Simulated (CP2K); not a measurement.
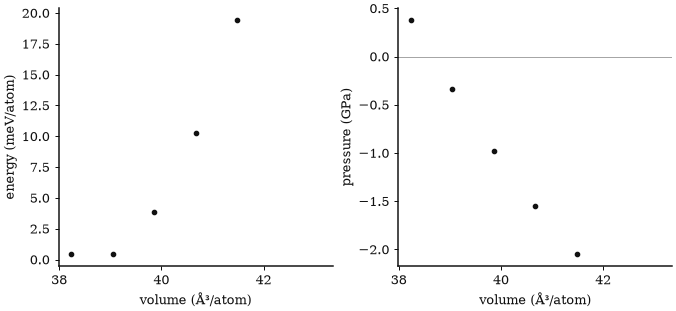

Plotted: energy and pressure against volume for Pb, space group Fd-3m (No. 227).

Cell as given: a = 4.863 Å, b = 4.863 Å, c = 4.863 Å, α = 60.00°, β = 60.00°, γ = 60.00°; 2 atoms.

Computed with CP2K 2026.2: DFT in Gaussian orbitals with a plane-wave density, no spin polarisation; energies at scaled volumes of the given cell, shape and fractions fixed, counted from the fit's minimum, third-order Birch-Murnaghan fit. Level: r2SCAN.

| setting | value |
| --- | --- |
| k mesh | 7×7×7 |
| occupations | Fermi–Dirac |
| smearing width | 0.05 eV |
| potentials | GTH SCAN with UZH TZVP basis |
| density cutoff | 9184 eV |
| program settings | ngrids 4, basis sets Pb TZVP-MOLOPT-SCAN-GTH-q4, cutoff ry 675 Ry, rel cutoff ry 60 Ry |

The points at volume 42.30 Å³/atom and 43.11 Å³/atom are left out of the plot. What values does the calculation give there?

| volume (Å³/atom) | energy (meV/atom) | pressure (GPa) |
| --- | --- | --- |
| 42.30 | 31.00 | −2.49 |
| 43.11 | 44.68 | −2.89 |

Keep in mind: spin-orbit coupling left out, heavy elements.

Cost: the r2SCAN equation of state behind this (2 atoms in its input) took 2.5 min (wall time) on one thread of Intel Xeon 6975P-C (Granite Rapids). The host was shared with other jobs.
